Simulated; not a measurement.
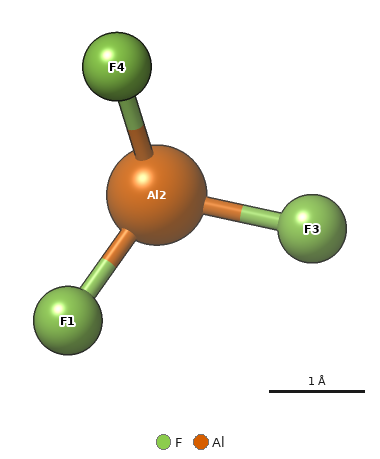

Fig. 1: The starting structure (ball-and-stick view, seen at a tilt; atoms are numbered from 1 in the order of the input). Sticks mark near contacts. Bond lengths as drawn: Al–F 1.69 Å.

# Geometry relaxation of AlF$_{3}$

System: AlF$_{3}$.
Method: RKS PBE0-D4/def2-TZVP.

Figures and captions count atoms from 1; the log counts them from 0 in places.

Input file:
```yaml
crystal:
  periodic: [false, false, false]
  atoms:
    - {symbol: F, position_ang: [1.182755, 1.002663, 0.669541]}
    - {symbol: Al, position_ang: [0.000002, -0.000019, 0.000002]}
    - {symbol: F, position_ang: [-1.518052, 0.715636, 0.189515]}
    - {symbol: F, position_ang: [0.019466, -1.495311, 0.785041]}
basis:
  gaussian: {orbitals: def2-TZVP}
hamiltonian: {xc: pbe0, dispersion: d4}
relax: {f_tol: 0.005, max_steps: 200}
```

Machine: 4 threads of Intel Xeon @ 2.50GHz, 31 GiB of memory available, shared host.

Launched with:
```bash
dft run in.yaml --threads 4 --pin off --events-out ev --progress --plain --max-ram 9574MiB
```

Output:
```
Functional definition: PBE0
  name "PBE0"
  cite "Adamo & Barone, J. Chem. Phys. 110, 6158 (1999) doi:10.1063/1.478522"
  cite "Perdew, Burke & Ernzerhof, Phys. Rev. Lett. 77, 3865 (1996) doi:10.1103/PhysRevLett.77.3865"
  parent pbe
  parameter a = 0.25
  parameter kappa = 0.804
  parameter beta = 0.06672455060314922
  exchange = (1 - a)*pbe_x(kappa = kappa, mu = beta*pi^2/3) + a*exact_x
  correlation = pbe_c(beta = beta)
747 factors; their error is unknown
mean field evaluation 1: about -14739.7966 eV, gradient 6.3e1 eV
mean field evaluation 2: about -14726.7988 eV, gradient 1.2e2 eV
mean field evaluation 4: about -14745.6205 eV, gradient 8.2e-1 eV
mean field evaluation 8: about -14745.6675 eV, gradient 9.5e-2 eV
mean field -14745.66746521 eV, -541.8932843742 hartree, gradient 3.9e-5 eV, S^2 0.000000; 0 other end points of the search recorded, 0 dependent functions left out
the calculation of the forces begins
reference -14745.66749190 eV, -541.8932853548 hartree; 20, 20 occupied and 110, 110 virtual orbitals, 747 factors
relax step   1: F+E_penalty+E_count = -14745.71196735 eV  Δ(F+E_penalty+E_count) = +0.000e0 eV  max|allowed force component| = 4.386e0 eV/Å  Δτ_max = 0.0000 Å  (23 SCF iters, accepted)
these checks for a lower state are left out or cut short: starts, cluster_reference, orbital_swaps, neighbouring_geometries, increment
747 factors; their error is unknown
mean field evaluation 16: about -14745.7779 eV, gradient 1.4e1 eV
mean field -14746.33233750 eV, -541.9177179800 hartree, gradient 2.1e-5 eV, S^2 0.000000; 0 other end points of the search recorded, 0 dependent functions left out
the calculation of the forces begins
reference -14746.33236427 eV, -541.9177189639 hartree; 20, 20 occupied and 110, 110 virtual orbitals, 747 factors
relax step   2: F+E_penalty+E_count = -14746.37629338 eV  Δ(F+E_penalty+E_count) = -6.643e-1 eV  max|allowed force component| = 2.379e0 eV/Å  Δτ_max = 0.1958 Å  (30 SCF iters, accepted)
these checks for a lower state are left out or cut short: starts, cluster_reference, orbital_swaps, neighbouring_geometries, increment
747 factors; their error is unknown
mean field -14746.68646456 eV, -541.9307319094 hartree, gradient 2.0e-5 eV, S^2 0.000000; 0 other end points of the search recorded, 0 dependent functions left out
the calculation of the forces begins
reference -14746.68649183 eV, -541.9307329117 hartree; 20, 20 occupied and 110, 110 virtual orbitals, 747 factors
relax step   3: F+E_penalty+E_count = -14746.73093357 eV  Δ(F+E_penalty+E_count) = -3.546e-1 eV  max|allowed force component| = 5.506e-1 eV/Å  Δτ_max = 0.1486 Å  (29 SCF iters, accepted)
these checks for a lower state are left out or cut short: starts, cluster_reference, orbital_swaps, neighbouring_geometries, increment
747 factors; their error is unknown
mean field evaluation 32: about -14746.5915 eV, gradient 5.6e0 eV
mean field -14746.72263014 eV, -541.9320609699 hartree, gradient 1.2e-5 eV, S^2 0.000000; 0 other end points of the search recorded, 0 dependent functions left out
the calculation of the forces begins
reference -14746.72265738 eV, -541.9320619712 hartree; 20, 20 occupied and 110, 110 virtual orbitals, 747 factors
relax step   4: F+E_penalty+E_count = -14746.76698383 eV  Δ(F+E_penalty+E_count) = -3.605e-2 eV  max|allowed force component| = 1.682e-2 eV/Å  Δτ_max = 0.0774 Å  (25 SCF iters, accepted)
these checks for a lower state are left out or cut short: starts, cluster_reference, orbital_swaps, neighbouring_geometries, increment
747 factors; their error is unknown
mean field -14746.72264740 eV, -541.9320616044 hartree, gradient 8.0e-5 eV, S^2 0.000000; 0 other end points of the search recorded, 0 dependent functions left out
the calculation of the forces begins
reference -14746.72267464 eV, -541.9320626055 hartree; 20, 20 occupied and 110, 110 virtual orbitals, 747 factors
relax step   5: F+E_penalty+E_count = -14746.76699202 eV  Δ(F+E_penalty+E_count) = -8.187e-6 eV  max|allowed force component| = 1.071e-2 eV/Å  Δτ_max = 0.0008 Å  (18 SCF iters, accepted)
these checks for a lower state are left out or cut short: starts, cluster_reference, orbital_swaps, neighbouring_geometries, increment
747 factors; their error is unknown
mean field -14746.72264905 eV, -541.9320616651 hartree, gradient 3.5e-5 eV, S^2 0.000000; 0 other end points of the search recorded, 0 dependent functions left out
the calculation of the forces begins
reference -14746.72267629 eV, -541.9320626662 hartree; 20, 20 occupied and 110, 110 virtual orbitals, 747 factors
relax step   6: F+E_penalty+E_count = -14746.76699719 eV  Δ(F+E_penalty+E_count) = -5.178e-6 eV  max|allowed force component| = 1.589e-4 eV/Å  Δτ_max = 0.0003 Å  (17 SCF iters, accepted)
```

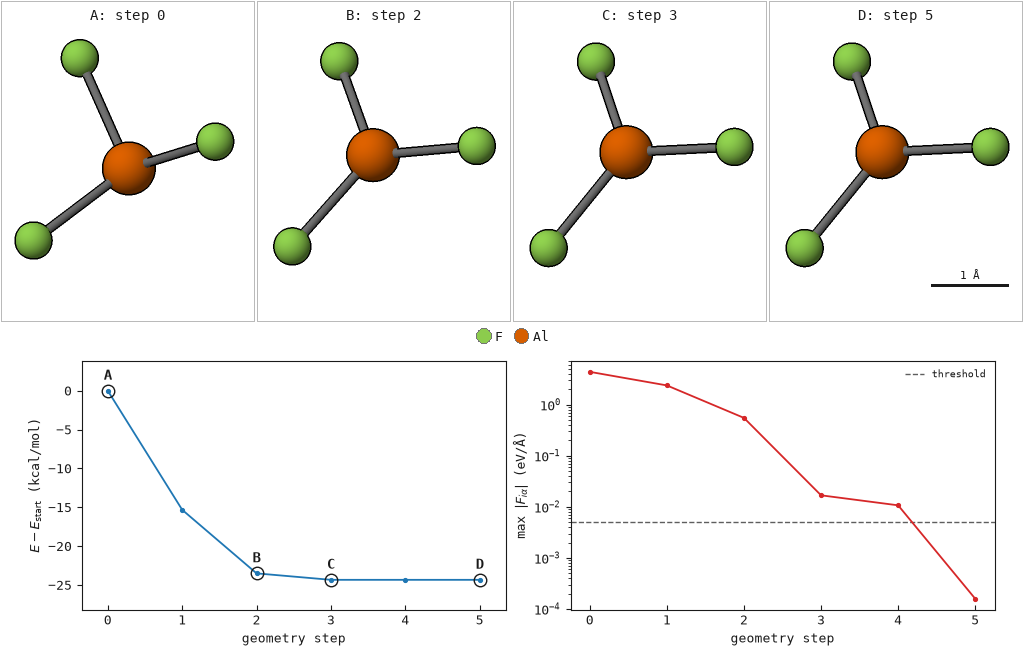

Fig. 2: Frames of the relaxation (ball-and-stick view, seen at a tilt) above the curves, on which the letters mark them (the first geometry is step 0 here and step 1 in the log).

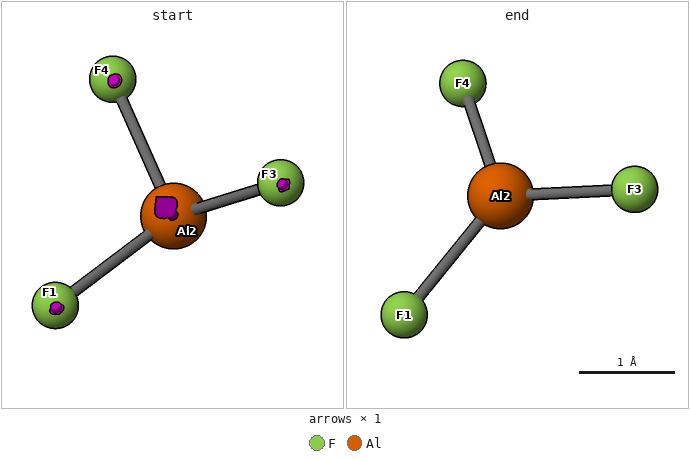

Fig. 3: Before (left) and after (right) the relaxation, at one scale (ball-and-stick view, seen at a tilt). The pink arrows give the displacements, at true length. After 5 geometry steps the energy has fallen by 24.3 kcal/mol. Largest force component: 4.4 eV/Å at the start, 0.00016 eV/Å at the end. The atom that moves furthest after the best rigid fit is Al2 (0.42 Å). By element the largest moves are Al 0.42 Å, F 0.15 Å. Among the contacts that change: Al2–F3 1.689 → 1.629 Å. Among the angles that change: F1–Al2–F3 109.5° → 120.0°. (Atoms are counted from 1 in the order of the input.)

```
747 factors; their error is unknown
mean field -14746.72264905 eV, -541.9320616651 hartree, gradient 3.5e-5 eV, S^2 0.000000; 1 other end points of the search recorded, 0 dependent functions left out
the calculation of the forces begins
reference -14746.72267629 eV, -541.9320626662 hartree; 20, 20 occupied and 110, 110 virtual orbitals, 747 factors
Total energy: -14746.76702443 eV, -541.9336924303 hartree
Atom 0 at     1.238664     1.005447     0.535324 Å, force     0.000010     0.000041    -0.000039 eV/Å
Atom 1 at    -0.078959     0.055744     0.411011 Å, force    -0.000159    -0.000149     0.000096 eV/Å
Atom 2 at    -1.524168     0.711790     0.044277 Å, force     0.000091     0.000058    -0.000026 eV/Å
Atom 3 at     0.048634    -1.550011     0.653487 Å, force     0.000058     0.000050    -0.000031 eV/Å
Dipole moment:    -0.000003     0.000004    -0.000030 e Å
```

Trajectory as extended XYZ (Å, eV, eV/Å), 6 frames, from step=1 to step=6:
```
4
Properties=species:S:1:pos:R:3:forces:R:3 step=1 energy=-14745.71197
F     1.1828    1.0027    0.6695   -0.5386  -0.7887  -1.5392
Al    0.0000    0.0000    0.0000   -0.8426   0.5949   4.3856
F    -1.5181    0.7156    0.1895    1.1797  -0.6063  -1.2338
F     0.0195   -1.4953    0.7850    0.2014   0.8000  -1.6127
4
Properties=species:S:1:pos:R:3:forces:R:3 step=2 energy=-14746.37629
F     1.2481    1.0324    0.6110   -1.0227  -0.9543  -0.9037
Al   -0.0366    0.0258    0.1906   -0.4568   0.3227   2.3785
F    -1.5642    0.7335    0.1112    1.4410  -0.6925  -0.4658
F     0.0368   -1.5688    0.7313    0.0385   1.3241  -1.0090
4
Properties=species:S:1:pos:R:3:forces:R:3 step=3 energy=-14746.73093
F     1.2243    1.0020    0.5597    0.2905   0.1592  -0.1594
Al   -0.0644    0.0455    0.3353   -0.1059   0.0746   0.5506
F    -1.5186    0.7105    0.0722   -0.2446   0.1021  -0.2545
F     0.0429   -1.5350    0.6770    0.0599  -0.3359  -0.1366
4
Properties=species:S:1:pos:R:3:forces:R:3 step=4 energy=-14746.76698
F     1.2382    1.0052    0.5354    0.0140   0.0099   0.0004
Al   -0.0789    0.0557    0.4107   -0.0007   0.0002   0.0027
F    -1.5237    0.7116    0.0445   -0.0148   0.0068  -0.0047
F     0.0486   -1.5495    0.6535    0.0016  -0.0168   0.0016
4
Properties=species:S:1:pos:R:3:forces:R:3 step=5 energy=-14746.76699
F     1.2389    1.0056    0.5353   -0.0087  -0.0062  -0.0007
Al   -0.0790    0.0558    0.4111   -0.0001  -0.0002  -0.0004
F    -1.5244    0.7119    0.0442    0.0096  -0.0043   0.0026
F     0.0487   -1.5503    0.6535   -0.0008   0.0107  -0.0015
4
Properties=species:S:1:pos:R:3:forces:R:3 step=6 energy=-14746.76700
F     1.2387    1.0054    0.5353    0.0000   0.0000   0.0000
Al   -0.0790    0.0557    0.4110   -0.0002  -0.0001   0.0001
F    -1.5242    0.7118    0.0443    0.0001   0.0001   0.0000
F     0.0486   -1.5500    0.6535    0.0001   0.0001   0.0000
```

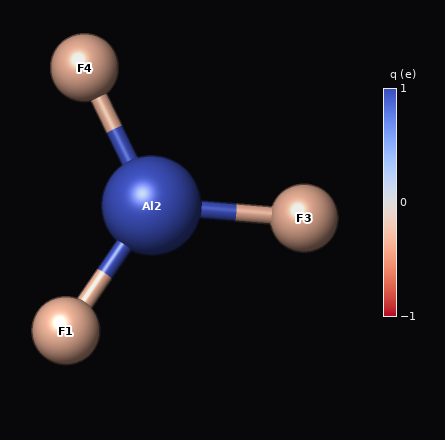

Fig. 4: Mulliken charges, as the colour of each atom (ball-and-stick view, seen on its broad side; atoms are numbered from 1 in the order of the input; Mulliken charges depend strongly on the basis). By element: F −0.32 and Al +0.96 e.

Results in brief:

- outcome: converged
- total energy: −14746.7670 eV
- mean-field energy: −14746.7227 eV
- dispersion energy: −0.0443 eV
- SCF solution under orbital rotations: stable
- largest force (length of the vector) at the end: under 0.001 eV/Å
- dipole moment: 0.00 D
- wall time: 7.5 s (CPU time 25 s)
- peak memory: 0.42 GiB
